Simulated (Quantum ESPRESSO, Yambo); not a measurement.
# Excitons of TlBr (Pm-3m): kernels and approximations, part 3 of 3

Aim: the absorption spectrum of TlBr (Pm-3m) with electron-hole interaction, and what each part of the kernel does.

Quantum ESPRESSO 7.5 and Yambo 5.3.0; PBE and many-body steps on it, plane waves. Known limits of the many-body steps: not at the basis limit; no spin-orbit coupling; coarse k mesh; bindings not settled in the k mesh.

So far. Step 10 (Finite momentum (q 3)): The lowest state lies at 3.826 eV.

### Step 11. RPA with local fields (no direct term)

Level of this step: Bethe-Salpeter equation on PBE with a scissors shift, plane waves, norm-conserving pseudopotentials (Yambo).

Contents of bse9.in:

```
optics
bss
bse
em1s
dipoles
rim_cut
RandQpts= 1000000
RandGvec= 1 RL
Chimod= "HARTREE"
BSKmod= "HARTREE"
BSEmod= "resonant"
BSSmod= "h"
BSENGexx= 30 Ry
BSENGBlk= 6 Ry
% BSEQptR
 1 | 1 |
%
% BSEBands
 16 | 25 |
%
% BEnRange
 0 | 8 | eV
%
% BDmRange
 0.1 | 0.1 | eV
%
BEnSteps= 161
% BLongDir
 1 | 0 | 0 |
%
% BndsRnXs
 1 | 85 |
%
NGsBlkXs= 6 Ry
% LongDrXs
 1 | 1 | 1 |
%
% KfnQP_E
 1.59 | 1.0 | 1.0 |
%
BSHayTrs= -0.02
```

Started as:

```console
$ OMP_NUM_THREADS=1 mpirun -n 8 yambo -F bse9.in -J bse9,bse3_W -C bse9 > bse9.log
```

Output:

```text
 Yambo, version 5.3.0

 [02] CORE Variables Setup
 =========================

  [... cell, symmetries and grids as in the set-up ...]

  [02.05] Energies & Occupations
  ==============================

  [X] === General ===
  [X] Electronic Temperature                        :  0.000000  0.000000 [eV K]
  [X] Bosonic    Temperature                        :  0.000000  0.000000 [eV K]
  [X] Finite Temperature mode                       : no
  [X] El. density                                   :  0.60275E+24 [cm-3]
[...]
=========================

  [08.03] Haydock Solver in the optics basis @q1 using the hermitian scheme
  =========================================================================

  Accuracy (requested)      : -0.020000 [o/o]

  [WARNING] [EPS_extend] Possible inaccuracy in the EPS prolungation

  [WARNING] [EPS_extend] Possible inaccuracy in the EPS prolungation

  [WARNING] [EPS_extend] Possible inaccuracy in the EPS prolungation

  [WARNING] [EPS_extend] Possible inaccuracy in the EPS prolungation

  [WARNING] [EPS_extend] Possible inaccuracy in the EPS prolungation

  [WARNING] [EPS_extend] Possible inaccuracy in the EPS prolungation
  Iterations                :   62

 [11] Game Over & Game summary
```

This step gave:

```yaml
transitions_in_the_window: 1536
direct_gap_of_the_transition_levels: 3.454 eV
```

The ε₂ has structure finer than the step of the table below, so its rows give means over 0.5 eV, whole bins alone (the curve runs from 0 to 8 eV). Peaks (eV: height): BSE 3.45: 7.38, 4.25: 9.05, 5.65: 15.1, 6.15: 9.47, 6.65: 18.5, 7.90: 6.99; no electron-hole interaction 3.45: 7.97, 4.25: 9.53, 5.60: 19.1, 6.50: 23.3, 7.85: 7.65.

Field along x; broadening 0.1 eV; transition window only. Limits: finite bands, cutoff and mesh; no spin-orbit coupling; coarse k mesh. The ε₂ by photon energy; means over each step:

```
photon energy (eV)     BSE  no electron-hole interaction
               0.5  0.0408                        0.0445
               1.0  0.0514                        0.0561
               1.5  0.0680                        0.0743
               2.0  0.0980                         0.107
               2.5   0.170                         0.186
               3.0   0.569                         0.637
               3.5    3.74                          3.94
               4.0    2.68                          2.94
               4.5    3.04                          3.03
               5.0   0.961                          1.16
               5.5    8.12                          10.3
               6.0    7.41                          8.38
               6.5    13.4                          16.3
               7.0    6.23                          5.29
               7.5    3.68                          4.23
```

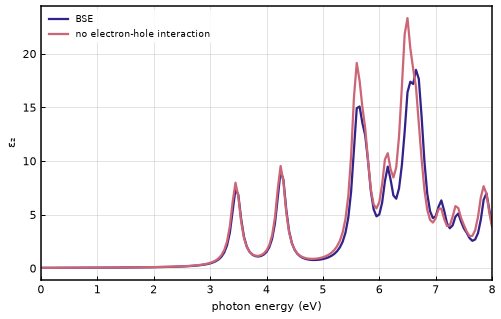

ε₂ against photon energy.

The program warns that the window of bands cuts a degenerate level, which breaks the symmetry of states and spectrum.

### Step 12. Window without empty bands

Contents of bse10.in:

```
optics
bss
bse
em1s
dipoles
rim_cut
RandQpts= 1000000
RandGvec= 1 RL
Chimod= "HARTREE"
BSKmod= "SEX"
BSEmod= "resonant"
BSSmod= "d"
BSENGexx= 30 Ry
BSENGBlk= 6 Ry
% BSEQptR
 1 | 1 |
%
% BSEBands
 18 | 19 |
%
% BEnRange
 0 | 6 | eV
%
% BDmRange
 0.1 | 0.1 | eV
%
BEnSteps= 121
% BLongDir
 1 | 0 | 0 |
%
% BndsRnXs
 1 | 85 |
%
NGsBlkXs= 6 Ry
% LongDrXs
 1 | 1 | 1 |
%
% KfnQP_E
 1.59 | 1.0 | 1.0 |
%
WRbsWF
```

Started as:

```console
$ OMP_NUM_THREADS=1 mpirun -n 8 yambo -F bse10.in -J bse10,bse3_W -C bse10 > bse10.log
```

Output:

```text
 Yambo, version 5.3.0

 [02] CORE Variables Setup
 =========================

  [... cell, symmetries and grids as in the set-up ...]

  [02.05] Energies & Occupations
  ==============================

  [X] === General ===
  [X] Electronic Temperature                        :  0.000000  0.000000 [eV K]
  [X] Bosonic    Temperature                        :  0.000000  0.000000 [eV K]
  [X] Finite Temperature mode                       : no
  [X] El. density                                   :  0.60275E+24 [cm-3]
  [X] Fermi Level                                   :  7.529347 [eV]

  [X] === Gaps and Widths ===
  [X] Conduction Band Min                           :  1.864470 [eV]
  [X] Valence Band Max                              :  0.000000 [eV]
  [X] Filled Bands                                  :  19
  [X] Empty Bands                                   :   20  162
  [X] Direct Gap                                    :  1.864470 [eV]
  [X] Direct Gap localized at k                     :  3
  [X] Indirect Gap                                  :  1.864470 [eV]
  [X] Indirect Gap between kpts                     :  3  3
  [X] Last valence band width                       :  1.916832 [eV]
  [X] 1st conduction band width                     :  5.155642 [eV]

 [03] Transferred momenta grid and indexing
 ==========================================

 IBZ Q-points                                      :  10
 BZ  Q-points                                      :   64

 K/Q-points units:
 rlu = crystal or reduced units; cc = cartesian coordinates; iku = interal k-units

 Q [ 1]         [rlu]:  0.000000  0.000000  0.000000
 Q [ 2]         [rlu]:  0.000000  0.000000  0.250000
 Q [ 3]         [rlu]:  0.000000  0.000000 -0.500000
[...]
[K+QP] Empty Bands                                :   20  162
  [K+QP] Direct Gap                                 :  1.864470 [eV]
  [K+QP] Direct Gap localized at k                  :  3
  [K+QP] Indirect Gap                               :  1.864470 [eV]
  [K+QP] Indirect Gap between kpts                  :  3  3
  [K+QP] Last valence band width                    :  1.916832 [eV]
  [K+QP] 1st conduction band width                  :  5.155642 [eV]

  [coarse-grid] Minimum Bare Gap        [ev]:  1.864470
  [coarse-grid] Minimum Gap Correction  [ev]:  0.000000

  Eqp @ K [ 1]
  -125.4588  -70.5642  -70.5642  -70.5642  -59.4697  -59.4697  -59.4697  -59.4694
  -59.46942 -13.73551 -10.10680 -10.10680  -9.93090  -9.93090  -9.93090  -4.64828
  -1.299693 -1.299693 -1.299693  7.020112  7.020112  7.230828  7.230828  7.230828
[...]
Eqp @ K [ 2]
[...]
Eqp @ K [ 3]
[...]
Eqp @ K [ 8]
[...]
Eqp @ K [ 9]
[...]
12.81216  16.24402  16.85227  16.85227  17.30397  17.30397  17.30397  20.21304
   20.21304  20.21304  21.57453  21.57453  21.57453  22.65200  22.65200  22.65200

 [06] Dipoles
 ============

  [06.01] Setup: observables and procedures
  =========================================

  [RD./bse3_W//ndb.dipoles]-------------------------------------------------------
   Brillouin Zone Q/K grids (IBZ/BZ)                :   10   64   10   64
   RL vectors                                       :   6031 [WF]
   Electronic Temperature                           :  0.000000 [K]
   Bosonic    Temperature                           :  0.000000 [K]
   DIP band range                                   :    1   85
   DIP band range limits                            :  19  20
   DIP e/h energy range                             : -1.000000 -1.000000 [eV]
   RL vectors in the sum                            :   6031
   [r,Vnl] included                                 : yes
   Bands ordered                                    : yes

[ERROR] STOP signal received while in[08.01.01] Transition pre-analysis @q1
[ERROR] The whole BSE has zero dimension !
```

The run stopped with an error.

The program's words: [ERROR] STOP signal received while in[08.01.01] Transition pre-analysis @q1 [ERROR] The whole BSE has zero dimension !

The fault put into this input: window without empty bands.

### Step 13. Empty states on the mesh, 6×6×6 mesh, 55 bands

This step: Quantum ESPRESSO 7.5; DFT, PBE, plane waves, norm-conserving pseudopotentials.

Contents of pw.in:

```
&control
  calculation = 'nscf'
  prefix = 'x'
  outdir = 'o'
  pseudo_dir = 'pseudo'
/
&system
  ibrav = 0
  nat = 2
  ntyp = 2
  ecutwfc = 76.0
  nbnd = 55
  force_symmorphic = .true.
/
&electrons
  conv_thr = 1e-9
  electron_maxstep = 80
  diago_full_acc = .true.
  diago_thr_init = 5e-6
/
ATOMIC_SPECIES
  Tl 204.38 Tl.upf
  Br 79.904 Br.upf
CELL_PARAMETERS angstrom
  3.9800000000 0.0000000000 0.0000000000
  0.0000000000 3.9800000000 0.0000000000
  0.0000000000 0.0000000000 3.9800000000
ATOMIC_POSITIONS crystal
  Tl 0.0000000000 0.0000000000 0.0000000000
  Br 0.5000000000 0.5000000000 0.5000000000
K_POINTS automatic
  6 6 6 0 0 0
```

Started as:

```console
$ OMP_NUM_THREADS=1 mpirun -n 8 pw.x -nk 4 -in pw.in > pw.out
```

Output:

```text
[banner, memory and clock lines left out]
Program PWSCF v.7.5 starts

     Atomic positions and unit cell read from directory:
     o/x.save/

     Message from routine setup:
     using ibrav=0 with symmetry is DISCOURAGED, use correct ibrav instead

     bravais-lattice index     =            0
     lattice parameter (alat)  =       7.5211  a.u.
     unit-cell volume          =     425.4473 (a.u.)^3
     number of atoms/cell      =            2
     number of atomic types    =            2
     number of electrons       =        38.00
[...]
k = 0.0000 0.0000 0.1667 (  4773 PWs)   bands (ev):

[...]
40.9846  40.9846  41.2714  41.2912  44.0461  44.4999  44.4999

          k = 0.0000 0.0000 0.3333 (  4769 PWs)   bands (ev):

[...]
26.8775  27.3733  27.4250  27.4250  28.4333  29.2975  34.0938  34.0938
    34.6503  34.8398  35.9019  35.9019  36.0578  39.1325  39.1704  39.1704
    40.0167  40.8843  40.8843  41.4530  42.8021  44.4242  44.4242

          k = 0.0000 0.0000-0.5000 (  4748 PWs)   bands (ev):

     [... further k-points ...]

     highest occupied, lowest unoccupied level (ev):     7.5293    9.3938

     XML data file, pseudopotentials, collected wavefunctions
```

Wall time 5.5 s (8 MPI ranks); peak memory 0.44 GiB; 44 s of CPU time.

This step gave:

```
gap                                                           : 1.864 eV
k of the valence top                                          : 0, 0, -0.5
k of the conduction bottom                                    : 0, 0, -0.5
least direct gap                                              : 1.864 eV
k points computed                                             : 20
lowest point of the top converged band, above the valence top : 33.79 eV
```

On this mesh the gap is 1.864 eV.

### Step 14. Conversion and set-up

This step: Yambo 5.3.0; conversion and set-up on PBE, plane waves, norm-conserving pseudopotentials.

Started as:

```console
$ (cd o/x.save; p2y > p2y.log; mv SAVE ../..); yambo > setup.log
```

Output:

```text
 Yambo, version 5.3.0

 [02] CORE Variables Setup
 =========================

  [02.01] Unit cells
  ==================

  Cell kind             :  CUB
  Atoms in the cell     :  Tl  Br
  number of Tl atoms    :  1
  number of Br atoms    :  1

  List of atomic masses
  Mass of Tl    :  204.3800
  Mass of Br    :  79.90400

  List of atomic coordinates    : [cc]
  Tl1       :  0.000000  0.000000  0.000000  order 1
  Br1       :  3.760555  3.760555  3.760555  order 2

  Alat factors          :  7.521110  7.521110  7.521110 [a.u.]
  Direct lattice volume :  425.4473 [a.u.]
[...]
K/Q-points units:
 rlu = crystal or reduced units; cc = cartesian coordinates; iku = interal k-units

 Q [ 1]         [rlu]:  0.000000  0.000000  0.000000
 Q [ 2]         [rlu]:  0.000000  0.000000  0.166667
 Q [ 3]         [rlu]:  0.000000  0.000000  0.333333
[...]
Q [ 8]         [rlu]:  0.000000  0.333333  0.333333
 Q [ 9]         [rlu]:  0.000000  0.333333 -0.500000
 Q [10]         [rlu]:  0.000000 -0.500000 -0.500000
     [... 8 further rows ...]
 Q [19]         [rlu]:  0.333333 -0.500000 -0.500000
 Q [20]         [rlu]: -0.500000 -0.500000 -0.500000

  [03.01] X indexes
  =================

   [03.01.01] Sigma indexes
   ========================

 [06] Game Over & Game summary
```

### Step 15. k mesh (6×6×6)

This step: Bethe-Salpeter equation on PBE with a scissors shift, plane waves, norm-conserving pseudopotentials.

bse12.in, as its differences from bse10.in of step 12:

```diff
@@ -13,3 +13,3 @@
 BSENGexx= 30 Ry
-BSENGBlk= 6 Ry
+BSENGBlk= 4 Ry
 % BSEQptR
@@ -18,3 +18,3 @@
 % BSEBands
- 18 | 19 |
+ 17 | 25 |
 %
@@ -31,5 +31,5 @@
 % BndsRnXs
- 1 | 85 |
+ 1 | 55 |
 %
-NGsBlkXs= 6 Ry
+NGsBlkXs= 4 Ry
 % LongDrXs
```

Started as:

```console
$ OMP_NUM_THREADS=1 mpirun -n 8 yambo -F bse12.in -J bse12 -C bse12 > bse12.log
```

Output:

```text
 Yambo, version 5.3.0

 [02] CORE Variables Setup
 =========================

  [... cell, symmetries and grids as in the set-up ...]

  [02.05] Energies & Occupations
  ==============================

  [X] === General ===
  [X] Electronic Temperature                        :  0.000000  0.000000 [eV K]
  [X] Bosonic    Temperature                        :  0.000000  0.000000 [eV K]
  [X] Finite Temperature mode                       : no
  [X] El. density                                   :  0.60275E+24 [cm-3]
[...]
==========================================================

   [BSE] Exchange components :  1213
   [BSE] Correlation components :   81  301

    [08.01.05.01] Screened interaction header I/O
    =============================================

    [08.01.05.02] Main kernel loop
    ==============================

    [08.01.05.03] Wave-Function Phases
    ==================================

    [BSE] WF phases found       :  53.39120 [o/o]

   [08.01.06] BSE solver(s) @q1
   ============================

   [SLK-Digonalization]  Pools        :  2
   [SLK-Digonalization]  BLACS grid   :  2  2

   [08.01.07] Diago Solver @q1
   ===========================

 [11] Game Over & Game summary
```

This step gave:

```
transitions in the window                                      : 3888
direct gap of the transition levels                            : 3.454 eV
lowest state                                                   : 3.195 eV
first strong exciton (over a fiftieth of the strongest listed) : 3.195 eV
binding of the lowest state below the direct gap               : 0.2592 eV
Coulomb term of one mesh cell                                  : 0.2990 eV
```

The binding is 0.87 times the screened Coulomb term of one mesh cell (0.30 eV), so it is not shown settled.

The lowest state lies at 3.195 eV, 0.259 eV under the direct gap.

The ε₂ has structure finer than the step of the table below, so its rows give means over 0.5 eV, whole bins alone (the curve runs from 0 to 6 eV). Peaks (eV: height): BSE 3.20: 3.73, 4.00: 6.34, 4.80: 18.8, 5.35: 13.4, 5.70: 13.8; no electron-hole interaction 3.45: 2.46, 4.25: 3.11, 5.15: 11.0, 5.70: 12.1.

Field along x; broadening 0.1 eV; transition window only. Limits: finite bands, cutoff and mesh; no spin-orbit coupling; exciton not shown settled in the k mesh. The ε₂ by photon energy; means over each step:

```
photon energy (eV)     BSE  no electron-hole interaction
               0.5  0.0484                        0.0342
               1.0  0.0618                        0.0419
               1.5  0.0829                        0.0531
               2.0   0.121                        0.0710
               2.5   0.221                         0.107
               3.0    1.50                         0.260
               3.5    1.25                          1.28
               4.0    3.66                          1.07
               4.5    8.56                          1.58
               5.0    10.1                          5.97
               5.5    11.2                          6.65
```

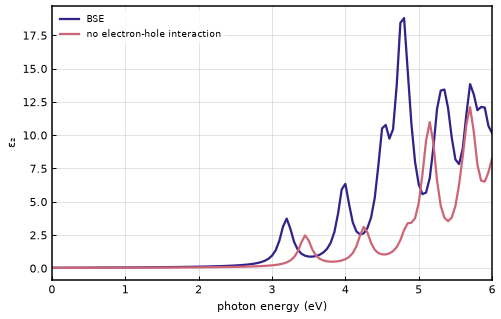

ε₂ against photon energy.

The window of bands is narrower than in the first exciton run, so this row is not like for like with it.

The program warns that the window of bands cuts a degenerate level, which breaks the symmetry of states and spectrum.

### Step 16. The runs together

```
                                   run   mesh  transitions  broadening (eV)  direct gap (eV)  lowest state (eV)  binding (eV)  mesh cell's term (eV)  tallest peak (eV)  height
                              excitons  4×4×4         1536              0.1            3.454              3.126         0.328                  0.393               5.15    37.4
                      levels from G0W0  4×4×4         1152              0.1            3.454              3.126         0.328                  0.393               5.40    34.2
            triplet (no exchange term)  4×4×4         1152              0.1            3.454              3.105         0.350                  0.393                  -       -
                   beyond Tamm-Dancoff  4×4×4         1152              0.1            3.454              3.125         0.329                  0.393               5.15    34.8
                 finite momentum (q 2)  4×4×4         1152              0.1                -              3.869             -                      -               5.70    15.9
                 finite momentum (q 3)  4×4×4         1152              0.1                -              3.826             -                      -               5.75    5.95
RPA with local fields (no direct term)  4×4×4         1536              0.1            3.454                  -             -                      -               6.65    18.5
                        k mesh (6×6×6)  6×6×6         3888              0.1            3.454              3.195         0.259                  0.299               4.80    18.8
```

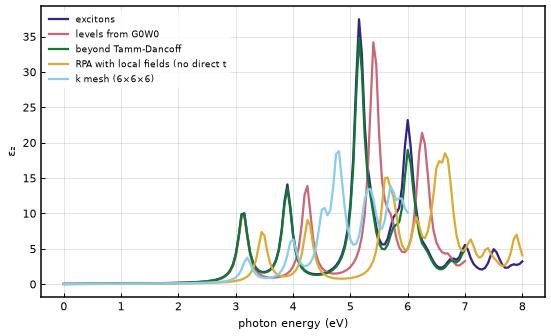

The spectra of the runs.

### Step 17. What came out

| Item | Value |
| --- | --- |
| excitons | lowest state 3.126 eV (not settled in the k mesh) |
| levels from G0W0 | lowest state 3.126 eV (not settled in the k mesh) |
| triplet (no exchange term) | lowest state 3.105 eV (not settled in the k mesh) |
| beyond Tamm-Dancoff | lowest state 3.125 eV (not settled in the k mesh) |
| finite momentum (q 2) | lowest state 3.869 eV (not settled in the k mesh) |
| finite momentum (q 3) | lowest state 3.826 eV (not settled in the k mesh) |
| RPA with local fields (no direct term) | tallest peak 6.7 eV |
| k mesh (6×6×6) | lowest state 3.195 eV (not settled in the k mesh) |

In words: On the 4×4×4 mesh the lowest exciton lies at 3.126 eV, 0.328 eV below the direct gap; one cell of the mesh carries a screened Coulomb term of 0.39 eV, so this binding is not shown settled. Levels from G0W0, against «excitons (4×4×4)»: the lowest state stays within 0.01 eV (keys changed: BSEBands, BEnSteps, BEnRange, KfnQP_E and the band window). Triplet (no exchange term), against «excitons (4×4×4)»: the lowest state moves by −0.021 eV (keys changed: BSEBands, BSENGexx, BEnSteps, BEnRange and the band window). Triplets are dark. Beyond Tamm-Dancoff, against «excitons (4×4×4)»: the lowest state stays within 0.01 eV (keys changed: BSEBands, BSEmod, BEnSteps, BEnRange and the band window). Finite momentum (q 2), against «excitons (4×4×4)»: the lowest state moves by +0.742 eV (keys changed: BSEBands, BSEQptR, BEnSteps, BEnRange and the band window). Finite momentum (q 3), against «excitons (4×4×4)»: the lowest state moves by +0.700 eV (keys changed: BSEBands, BSEQptR, BEnSteps, BEnRange and the band window). RPA with local fields (no direct term), against «excitons (4×4×4)»: the tallest peak goes from 5.15 eV to 6.65 eV (keys changed: BSKmod, BSSmod and BSHayTrs). k mesh (6×6×6), against «excitons (4×4×4)»: the lowest state moves by +0.069 eV (keys changed: BndsRnXs, NGsBlkXs, BSEBands, BSENGBlk, BEnSteps, BEnRange, the mesh and the band window). A rigid shift treats all transitions alike. In the G0W0 table the openings from the upper filled bands to the empty bands at the same k run from +1.45 to +2.53 eV (median +1.99), where the shift is +1.59 eV, so peaks stand off by such differences. Lines within a few meV of each other can be one level split by numerical noise, or distinct levels. Screening is static and electronic alone, and only transitions inside the band window count. The 4×4×4 mesh is coarse for this cell, which bears on the long-range parts of exchange and screening. Where an edge is built on 6p states of lead, bismuth or thallium, scalar-relativistic gaps usually stand too wide, by a few tenths to over one eV. The many-body steps are scalar-relativistic: spin-orbit coupling is not in them.

[Paths, hosts, dates, memory and timing lines, banners, echoed tables and standing remarks are left out of the program output.]

[Logs are printed without paths, hosts, clocks, repeated set-up lines and the standing remarks that a program may print on its own settings, such as how far it seeks lower states.]

[Runs of the session that timed out or met a known fault of the program may be left out.]

[Hosts, paths, dates, database ids (printed as entryN), source tags and the programs' standing remarks are cut or masked in the printed files.]
